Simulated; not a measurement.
# Phonons of LiAg (Pm-3m) against volume, part 2 of 2

Wanted: mode Grüneisen parameters of LiAg (Pm-3m).

DFT PBEsol, scalar-relativistic, plane waves, PAW; PAW set soft_1.

So far, highest frequency on the path or at a solved wavevector (cm⁻¹): step 2 (phonons on a q mesh) 388.

## 4. Phonons at the other volume, volume ratio 0.97

The phonons are repeated at this volume on the same k and q meshes.

The input, input.yaml:

```yaml
crystal:
  lattice:
    - [3.078667538, 0.0, 0.0]
    - [0.0, 3.078667538, 0.0]
    - [0.0, 0.0, 3.078667538]
  atoms:
    - { symbol: Li, position: [0.0, 0.0, 0.0] }
    - { symbol: Ag, position: [0.5, 0.5, 0.5] }
kpoints:
  mp_grid: { grid: [16, 16, 16] }
hamiltonian:
  xc: pbesol
  pseudopotentials: { kind: paw, paw: { folder: soft_1 }, xc_functional: pbe }
scf:
  occupations: { method: methfessel_paxton, width: 0.2 }
output:
  eigenvalues: true
phonons:
  method: dfpt
  qmesh: [4, 4, 4]
  temperatures: { t_max: 1000, t_step: 50 }
  qpath:
    path:
      - [[0.0, 0.0, 0.0], [0.0, 0.5, 0.0], [0.5, 0.5, 0.0], [0.0, 0.0, 0.0], [0.5, 0.5, 0.5], [0.0, 0.5, 0.0]]
      - [[0.5, 0.5, 0.5], [0.5, 0.5, 0.0]]
    npoints: 10
```

Run with:

```sh
$ dft run input.yaml --threads 4 --pin off --max-ram 10240MiB --backend cpu --events-out ev --progress --plain --runs-dir out
```

Numbers of over 12 decimals in the logs are rounded to 6 here.

The program printed:

```text
[...]
Crystal: 2 atoms, lattice volume = 29.180 Å³
Basis set: ecut = 420 eV, 587 PW (Γ), exchange–correlation on 48×48×48 points (8 copies of the dense FFT grid, shifted against one another)
Bands: 15, of which v1, the nominal top of the filled ones, is band 11 counted from 1 (10 counted from 0)
Symmetry: 48 space group operations
k-points: 165 of 4096
[...]
SCF iter   1: F=—  HF=-7726.749117 eV  |F-HF|=—  |Δ(HF+E_count)|=         —  Δρ=1.08e-1  dr2=4.55e0  ethr=3.10e-3  ⟨swp⟩=4.1  Hψ=10878  notcnv=0
[...]
SCF iter   9: F=-7725.670859 eV  HF=-7725.670859 eV  |F-HF|=9.09e-13  |Δ(HF+E_count)|=  6.09e-11  S|Δr|=    0.00e0  Δρ=6.35e-8  dr2=1.54e-12  ethr=1.00e-12  ⟨swp⟩=5.5  Hψ=9946  notcnv=0
SCF 1 converged in 9 iterations: F = -7725.670859 eV  dr2 = 1.54e-12
[...]
SCF iter   2: F=-7725.670859 eV  HF=-7725.670859 eV  |F-HF|=5.46e-12  |Δ(HF+E_count)|=  2.74e-10  S|Δr|=    0.00e0  Δρ=1.21e-7  dr2=3.69e-12  ethr=1.00e-12  ⟨swp⟩=5.1  Hψ=9457  notcnv=0
SCF 2 converged in 2 iterations: F = -7725.670859 eV  dr2 = 3.69e-12
[...]
NSCF: frozen V_eff on 165 k-points
[...]
SCF converged after 9 iterations
[...]
Free energy (F): -7725.670859 eV
[...]
Internal energy: -7725.670002 eV  (E = F + TS)
E sigma→0 (E₀):  -7725.670645 eV
Entropy (-TS):   -0.000857 eV (-0.428 meV/atom)
Fermi energy:    11.207562 eV
[...]
--- Band table (eV; the first three rows and the last of 165) ---
  k-point 0: bands = [... 7 lower, 5.6257, 7.2690, 7.2690, 7.2690, 18.3591, 18.3591, 18.3591, 23.4104]
  k-point 1: bands = [... 7 lower, 5.6570, 7.2429, 7.2429, 7.2712, 17.9215, 18.4557, 18.4557, 23.3967]
  k-point 2: bands = [... 7 lower, 5.7677, 7.1697, 7.1697, 7.2774, 16.9120, 18.7406, 18.7406, 23.3567]
  k-point 164: bands = [... 7 lower, 5.6175, 7.8353, 7.8353, 15.7469, 15.7469, 15.7469, 17.8871, 17.8871]
[...]
ASR residual: 2.925e-5 → 0.000e0 eV/Å²; symmetrization residual: 2.451e-7 eV/Å²
  ASR residual per site (eV/Å²): 9.84e-6 2.93e-5
  Γ frequencies (cm⁻¹): 0.00 0.00 0.00 352.67 352.67 352.67
--- Phonons (arbitrary-q DFPT): 10 irreducible q on the 4×4×4 mesh ---
[...]
interpolated dispersion: 62 rows × 6 modes
[...]
```

It took 6.7 min on 4 threads of Arm Neoverse V1, shared host; peak memory 2.2 GiB.

Numbers from this step:

```
sum-rule residual before enforcement                    : 2.93e-5 eV/Å²
lowest frequency on the path                            : -7.314 cm⁻¹
highest frequency on the path or at a solved wavevector : 403.7 cm⁻¹
highest optical mode at the zone centre (no LO-TO term) : 352.7 cm⁻¹
lowest optical zone-centre mode                         : 352.7 cm⁻¹
lowest mode on the q mesh (acoustic modes at Γ apart)   : 27.76 cm⁻¹
```

Frequencies (cm⁻¹) solved at each irreducible wavevector; negative means imaginary. Frequencies by wavevector, by row:

```
q in reciprocal lattice units  star  mode 1  mode 2  mode 3  mode 4  mode 5  mode 6
                        0 0 0     1       0       0       0   352.7   352.7   352.7
                     0 0 0.25     6    61.2    61.2    70.8   346.1   346.1   369.1
                     0 0 -0.5     3    92.8    92.8    98.3   341.5   341.5   395.5
                  0 0.25 0.25    12    27.8    76.7    90.5   337.4   360.8   367.2
                  0 0.25 -0.5    12      68    74.3    95.1   329.1   362.6   386.3
                  0 -0.5 -0.5     3    47.6    47.6    96.4   304.4   375.6   375.6
               0.25 0.25 0.25     8    70.3    70.3    86.8   358.1   367.2   367.2
               0.25 0.25 -0.5    12    75.8    75.9    89.4   354.6   375.5   384.6
               0.25 -0.5 -0.5     6    82.1    82.1    94.4   367.3   392.4   392.4
               -0.5 -0.5 -0.5     1    98.4    98.4    98.4   403.7   403.7   403.7
```

The highest optical mode at the zone centre (no LO-TO term) is 352.7 cm⁻¹, +15.1 cm⁻¹ against the base run.

## 5. Relaxing at another volume, volume ratio 1.03

The volume is scaled by 1.03 and held; symmetry leaves nothing to relax, so this is a single point. The modes can then be followed against volume.

input.yaml, the sections that differ from step 4:

```yaml
crystal:
  lattice:
    - [3.1408796032, 0.0, 0.0]
    - [0.0, 3.1408796032, 0.0]
    - [0.0, 0.0, 3.1408796032]
  atoms:
    - { symbol: Li, position: [0.0, 0.0, 0.0] }
    - { symbol: Ag, position: [0.5, 0.5, 0.5] }
output:
  forces: true
  stress: true
  eigenvalues: true
# kpoints, hamiltonian, scf: as in step 4
# phonons: removed
```

The program printed:

```text
[...]
Crystal: 2 atoms, lattice volume = 30.985 Å³
Basis set: ecut = 420 eV, 619 PW (Γ), exchange–correlation on 48×48×48 points (8 copies of the dense FFT grid, shifted against one another)
Bands: 15, of which v1, the nominal top of the filled ones, is band 11 counted from 1 (10 counted from 0)
Symmetry: 48 space group operations
[...]
k-points: 165 of 4096
[...]
--- Band table (eV; the first three rows and the last of 165) ---
  k-point 0: bands = [... 7 lower, 4.9982, 6.4708, 6.4708, 6.4708, 17.2866, 17.2866, 17.2866, 22.1006]
  k-point 1: bands = [... 7 lower, 5.0267, 6.4475, 6.4475, 6.4727, 16.8517, 17.3775, 17.3775, 22.0944]
  k-point 2: bands = [... 7 lower, 5.1270, 6.3824, 6.3824, 6.4782, 15.8557, 17.6460, 17.6460, 22.0761]
  k-point 164: bands = [... 7 lower, 4.9931, 6.9846, 6.9846, 14.7384, 14.7384, 14.7384, 16.7460, 16.7460]
[key lines of the parts left out:]
SCF converged after 7 iterations
Free energy (F): -7725.671330 eV
Fermi energy:    10.349236 eV
P = ⅓ Tr σ = -1.3533 GPa (-13.533 kbar)
```

Elapsed: 1.3 s, on 4 threads; peak memory 0.35 GiB.

Numbers from this step:

```
pressure        : -1.353 GPa
volume per atom : 15.49 Å³
```

The run ends at a pressure of -1.35 GPa.

## 6. Phonons at the other volume, volume ratio 1.03

The phonons are repeated at this volume on the same k and q meshes.

input.yaml: that of step 5 with these lines changed.

```diff
@@ -16,4 +16,11 @@
 output:
-  forces: true
-  stress: true
   eigenvalues: true
+phonons:
+  method: dfpt
+  qmesh: [4, 4, 4]
+  temperatures: { t_max: 1000, t_step: 50 }
+  qpath:
+    path:
+      - [[0.0, 0.0, 0.0], [0.0, 0.5, 0.0], [0.5, 0.5, 0.0], [0.0, 0.0, 0.0], [0.5, 0.5, 0.5], [0.0, 0.5, 0.0]]
+      - [[0.5, 0.5, 0.5], [0.5, 0.5, 0.0]]
+    npoints: 10
```

The program printed:

```text
[...]
Crystal: 2 atoms, lattice volume = 30.985 Å³
Basis set: ecut = 420 eV, 619 PW (Γ), exchange–correlation on 48×48×48 points (8 copies of the dense FFT grid, shifted against one another)
Bands: 15, of which v1, the nominal top of the filled ones, is band 11 counted from 1 (10 counted from 0)
Symmetry: 48 space group operations
k-points: 165 of 4096
[...]
k-point 164: bands = [... 7 lower, 4.9934, 6.9850, 6.9850, 14.7384, 14.7384, 14.7384, 16.7460, 16.7460]
[...]
ASR residual: 3.084e-5 → 0.000e0 eV/Å²; symmetrization residual: 3.918e-7 eV/Å²
  ASR residual per site (eV/Å²): 1.19e-5 3.08e-5
  Γ frequencies (cm⁻¹): 0.00 0.00 0.00 323.36 323.36 323.36
--- Phonons (arbitrary-q DFPT): 10 irreducible q on the 4×4×4 mesh ---
[...]
interpolated dispersion: 62 rows × 6 modes
[...]
[key lines of the parts left out:]
SCF converged after 9 iterations
Free energy (F): -7725.671330 eV
Fermi energy:    10.349294 eV
```

Run time: 7 min. Hardware: 4 threads; peak memory 2.3 GiB.

Numbers from this step:

```yaml
sum_rule_residual_before_enforcement: 3.08e-5 eV/Å²
lowest_frequency_on_the_path: -9.596 cm⁻¹
highest_frequency_on_the_path_or_at_a_solved_wavevector: 373.2 cm⁻¹
highest_optical_mode_at_the_zone_centre_no_lo_to_term: 323.4 cm⁻¹
lowest_optical_zone_centre_mode: 323.4 cm⁻¹
lowest_mode_on_the_q_mesh_acoustic_modes_at_gamma_apart: 16.79 cm⁻¹
```

Frequencies (cm⁻¹) solved at each irreducible wavevector; negative means imaginary. Frequencies by wavevector, by row:

```
q in reciprocal lattice units  star  mode 1  mode 2  mode 3  mode 4  mode 5  mode 6
                        0 0 0     1       0       0       0   323.4   323.4   323.4
                     0 0 0.25     6    57.4    57.4    59.4   318.1   318.1   339.2
                     0 0 -0.5     3    81.7    86.4    86.4   315.4   315.4   365.5
                  0 0.25 0.25    12    16.8    72.4    78.7   310.8     330   338.8
                  0 0.25 -0.5    12    59.2    59.3    89.4   303.9   333.2   355.3
                  0 -0.5 -0.5     3    33.6    33.6    91.7   280.1   343.9   343.9
               0.25 0.25 0.25     8    60.3    60.3      77     329   337.8   337.8
               0.25 0.25 -0.5    12    61.1    67.9    77.5   325.4   347.2   353.7
               0.25 -0.5 -0.5     6    67.6    67.6    83.5   338.9   361.7   361.7
               -0.5 -0.5 -0.5     1    82.1    82.1    82.1   373.2   373.2   373.2
```

The highest optical mode at the zone centre (no LO-TO term) is 323.4 cm⁻¹, -14.3 cm⁻¹ against the base run.

## 7. Grüneisen parameters

The Grüneisen parameter of a mode is minus the logarithmic change of its frequency with volume, −d ln ω / d ln V; weighted by heat capacity it gives the expansion.

Numbers from this step:

* bulk modulus: 49.3 GPa

The phonon branches at the labelled points (cm⁻¹):

```
    point  branch 1  branch 2  branch 3  branch 4  branch 5  branch 6
        Γ         0         0         0       338       338       338
        X        90        90        90       328       328       380
        M        41        41        94       292       359       359
        Γ         0         0         0       338       338       338
        R        90        90        90       388       388       388
        X        90        90        90       328       328       380
jump to R        90        90        90       388       388       388
        M        41        41        94       292       359       359
```

The same for volume x 0.97:

```
point  branch 1  branch 2  branch 3  branch 4  branch 5  branch 6
    Γ         0         0         0       353       353       353
    X        93        93        98       342       342       396
    M        48        48        96       304       376       376
    Γ         0         0         0       353       353       353
    R        98        98        98       404       404       404
    X        93        93        98       342       342       396
    R        98        98        98       404       404       404
    M        48        48        96       304       376       376
```

The same for volume x 1.03:

```
point  branch 1  branch 2  branch 3  branch 4  branch 5  branch 6
    Γ         0         0         0       323       323       323
    X        82        86        86       315       315       366
    M        34        34        92       280       344       344
    Γ         0         0         0       323       323       323
    R        82        82        82       373       373       373
    X        82        86        86       315       315       366
    R        82        82        82       373       373       373
    M        34        34        92       280       344       344
```

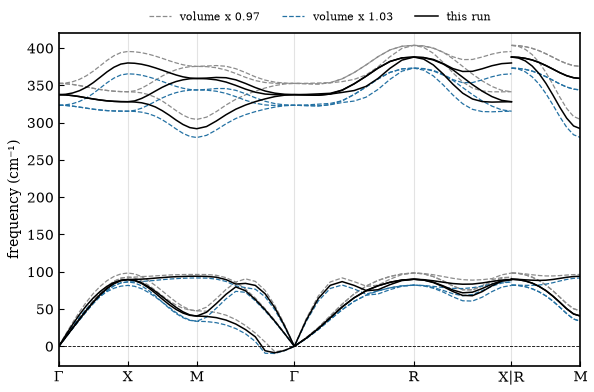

Phonon branches along the path; dashed: volume x 0.97 and volume x 1.03.

## 8. Summary of results

| Quantity | Value |
| --- | --- |
| bulk modulus | 49.3 GPa |

No expansion is given, because modes are imaginary at one volume or more. The highest optical mode at Γ goes from 353 to 323 cm⁻¹ as the cell grows, a Grüneisen parameter of 1.45. Branches are matched by rank, so values near crossings are rough. With no gap, or one that is small against the smearing, the frequencies hang on the k mesh and the smearing, most of all near Kohn anomalies. The PAW files were made for PBE and serve the other functionals too. A phonon run warned that its eigensolver left some bands unconverged in a pass.

[Logs are printed without paths, hosts, clocks, repeated set-up lines and the standing remarks that a program may print on its own settings, such as how far it seeks lower states.]

[Hosts, paths, dates, database ids (printed as entryN), source tags and the programs' standing remarks are cut or masked in the printed files.]
